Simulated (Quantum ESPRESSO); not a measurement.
# Vibrational modes of NaBi

NaBi in the tetragonal space group P4/mmm. The arrows show how the atoms move in one of the vibrations at the zone centre; half a period later all arrows turn round. Modes computed with LDA in Quantum ESPRESSO by linear response (a plane-wave cutoff of 1197 eV and 12 × 12 × 8 k-points), at the computed lattice constants.

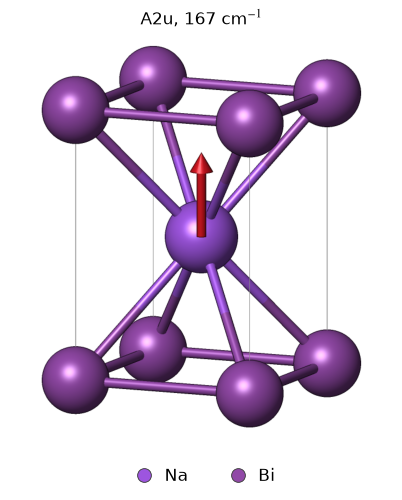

The A2u mode at 167 cm⁻¹: the Na and Bi atoms move against each other, Na 9.2 times as far as Bi, the inverse of their mass ratio.

Measured cost of this study's runs, whether or not they are used above (LDA, NaBi, 2 atoms, k-mesh 12×12×8, cutoff 88 Ry), all on 4 MPI ranks of Intel Xeon at 2.50GHz (Skylake/Cascade Lake), shared host:

| program | run | wall time |
| --- | --- | --- |
| Quantum ESPRESSO's pw.x | SCF | 96 s |
| Quantum ESPRESSO's ph.x | phonons by linear response | 24 min |

Each time is that of one step. Some steps read the files of earlier runs, which need not all be listed here.

[This study's Quantum ESPRESSO runs used version 7.5.]
